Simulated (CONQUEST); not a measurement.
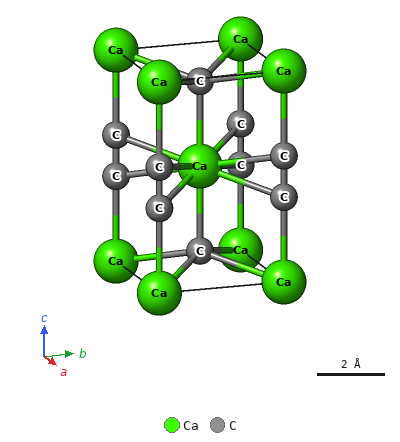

Fig. 1: The structure (ball-and-stick view of the cell of the calculation, seen slightly off an axis).

# CaC₂: density-of-states run

System: CaC₂ (I4/mmm, 6 atoms in the cell).
Method: Kohn-Sham DFT of a periodic cell, WC, PseudoDojo NC PBEsol, no spin polarisation (CONQUEST 1.3).

The structure derives from a Materials Project entry. It belongs to a series of runs on one base structure; here: volume scaled by 1.08.

## Input file
```
IO.Title CaC2
IO.Coordinates coords.dat
IO.FractionalAtomicCoords T
IO.Iprint 2
IO.Iprint_init 1
General.NumberOfSpecies 2
General.PseudopotentialType hamann
General.DistanceUnits A
General.FunctionalType 104
General.DifferentFunctional T
AtomMove.TypeOfRun static
AtomMove.FullStress T
Grid.GridCutoff 80
DM.SolutionMethod diagon
Diag.MPMesh T
Diag.GammaCentred T
Diag.MPMeshX 4
Diag.MPMeshY 4
Diag.MPMeshZ 3
Diag.kT 0.00183747
minE.SCTolerance 1e-6
SC.MaxIters 100
IO.AtomChargeOutput T
IO.writeDOS T
IO.write_proj_DOS T
%block ChemicalSpeciesLabel
1 40.080 Ca
2 12.010 C
%endblock
```

Run on 1 thread of AMD EPYC (Zen 5), 16 GiB of memory available, shared host.

Launch command:
```bash
Conquest, then PostProcessCQ with the Process lines added to Conquest_input
```

## Log
```
Simulation cell dimensions:     3.9691 A  x     3.9691 A  x     6.5706 A

      Atomic coordinates (A )
         Atom         X         Y         Z  Species
            1    0.0000    0.0000    0.0000        1
            2    3.7503    3.7503    6.2084        1
            3    0.0000    0.0000    4.9928        2
            4    3.7503    3.7503   11.2012        2
            5    0.0000    0.0000    7.4239        2
            6    3.7503    3.7503    1.2155        2

         Monkhorst-Pack mesh:   4 x   4 x   3 gamma-centred
        This calculation includes non-local pseudopotentials,
         with a maximum core radius of      9.72104605

    Job title: CaC2
    Job to be run: static calculation

    Ground state search:
      Support functions represented with PAO basis
      1:1 PAO to SF mapping
      Non-spin-polarised electrons
      Solving for the K matrix using diagonalisation
      Using Fermi-Dirac smearing

    Integration grid size:     32 x   32 x   60

    Integration grid spacing:  0.124 A  x 0.124 A  x 0.110 A

    Number of species:  2
    --------------------------------------------------------
    |   #  mass (au)  Charge (e)  SF Rad (A )  NSF  Label  |
    --------------------------------------------------------
    |   1     40.080      10.000        5.334   14  Ca     |
    |   2     12.010       4.000        3.473   13  C      |
    --------------------------------------------------------
          SCF tolerance:                 0.00000100
          SCF iterations:               100

    The functional used will be GGA WC

           radial cut-off to be used is taken to be max PAO cut-off radius for this species:    9.721046

           greatest ang. mom. for making density from PAOs:  2

           radial cut-off to be used is taken to be max PAO cut-off radius for this species:    6.247137

           greatest ang. mom. for making density from PAOs:  2
    Minimum blocs/proc is      960. Maximum blocs/proc is      960
    set_atom_dens: In set_atomic_density, electrons :      36.000000000000
 matrix_size & matrix_size_padH =           80          80

    Screened ion int: energy:     -71.839868110636 Ha

    new_SC_potl: Starting.  Tolerance:  0.10000E-05

    PulayMixSC: Starting Pulay mixing, A_up =  0.500 A_dn =  0.500
    PulayMixSC: Spin non-polarised calculation.
          Harris-Foulkes Energy            :      -101.504646682757340 Ha
          (TS=0 as O(N) or entropic contribution is negligible)
          DFT Total Energy                 :      -101.218113534210261 Ha
          Total number of electrons        :        36.000000000002068
    PulayMixSC: Pulay iteration     1 residual:              0.65515E-02
          Harris-Foulkes Energy            :      -101.375176020457303 Ha
          (TS=0 as O(N) or entropic contribution is negligible)
          DFT Total Energy                 :      -101.364087726125319 Ha
          Total number of electrons        :        36.000024815090782
    PulayMixSC: Pulay iteration     2 residual:              0.22739E-02
          Harris-Foulkes Energy            :      -101.370111949929822 Ha
          (TS=0 as O(N) or entropic contribution is negligible)
          DFT Total Energy                 :      -101.369324894030839 Ha
          Total number of electrons        :        36.000033246070096
    PulayMixSC: Pulay iteration     3 residual:              0.99794E-03
          Harris-Foulkes Energy            :      -101.369578841414835 Ha
          (TS=0 as O(N) or entropic contribution is negligible)
          DFT Total Energy                 :      -101.369517872339770 Ha
          Total number of electrons        :        36.000043661929396
    PulayMixSC: Pulay iteration     4 residual:              0.11248E-03
          Harris-Foulkes Energy            :      -101.369555059011986 Ha
          (TS=0 as O(N) or entropic contribution is negligible)
          DFT Total Energy                 :      -101.369551558466810 Ha
          Total number of electrons        :        36.000044356013511
    PulayMixSC: Pulay iteration     5 residual:              0.22072E-04
          Harris-Foulkes Energy            :      -101.369554070902325 Ha
          (TS=0 as O(N) or entropic contribution is negligible)
          DFT Total Energy                 :      -101.369553633642710 Ha
          Total number of electrons        :        36.000044845571310
    PulayMixSC: Pulay iteration     6 residual:              0.73909E-05
          Harris-Foulkes Energy            :      -101.369553886796353 Ha
          (TS=0 as O(N) or entropic contribution is negligible)
          DFT Total Energy                 :      -101.369553885319462 Ha
          Total number of electrons        :        36.000044884117848
    PulayMixSC: Pulay iteration     7 residual:              0.48434E-06
    PulayMixSC: Reached SCF tolerance of  0.48434E-06 after      7 iterations
      | Number of electrons      =        36.000045
      |* band energy as 2Tr[K.H] =       -28.528039239217332 Ha
      |  screened ion-ion energy =       -71.839868110636033 Ha
      |  Ha correction           =        -0.993245674077729 Ha
      |  XC correction           =        -0.008389122988000 Ha
      |* Harris-Foulkes energy   =      -101.369553886796353 Ha
      |* DFT total energy        =      -101.369553885319462 Ha
      |  estimated accuracy      =        -0.000000001476891 Ha
    get_E_and_F: Change in energy during last step of electronic optimisation:  0.18411E-06

    BIBLIOGRAPHY: Please consider citing the following references in the conquest.bib file

    CONQUEST:         Bowler2002pt, Miyazaki2004, Nakata2020
    Basis:            Bowler2019
    DM:               Bowler:2006xr
    Pseudopotentials: Hamann2013, Bowler2019
    XC functional:    Wu2006

    Warnings written to file Conquest_warnings; please check
```

## File coords.dat
```
    3.9691248940     0.0000000000     0.0000000000
    0.0000000000     3.9691248940     0.0000000000
    0.0000000000     0.0000000000     6.5706398440
6
  0.0000000000   0.0000000000   0.0000000000 1 T T T
  0.5000000000   0.5000000000   0.5000000000 1 T T T
  0.0000000000   0.0000000000   0.4021072800 2 T T T
  0.5000000000   0.5000000000   0.9021072800 2 T T T
  0.0000000000   0.0000000000   0.5978927200 2 T T T
  0.5000000000   0.5000000000   0.0978927200 2 T T T
```

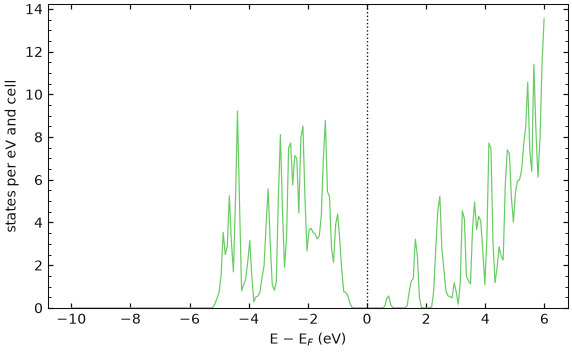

Fig. 2: Density of states from the levels on the mesh of the run, whose fine structure reflects that mesh, with energies from the Fermi level of the run. At the top of the window the curve may fall because the computed bands end.

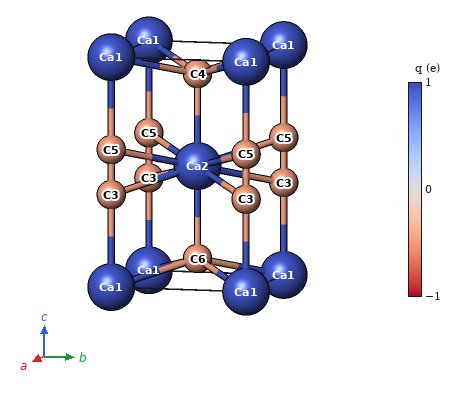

Fig. 3: Mulliken charges, as the colour of each atom (ball-and-stick view of the cell of the calculation, seen slightly off an axis; atoms are numbered from 1 in the order of the input). By element: Ca +0.95 and C −0.48 e.

## Results in brief

```csv
quantity,value
outcome,converged
space group (tolerance 0.01 Å),I4/mmm (139)
electrons treated,36
free energy,−2758.4061 eV
Fermi energy of the self-consistent step,−7.528 eV
gap on the k-point mesh,1.34 eV
wall time,21 s
peak memory,0.56 GiB
```

## Remarks

Further notes kept with the run: read_and_write: Functional in input file differs to pseudopotential but proceeding: 104 -116133. Points of doubt noted for this run: output prints bohr positions as angstrom; potential of other functional.
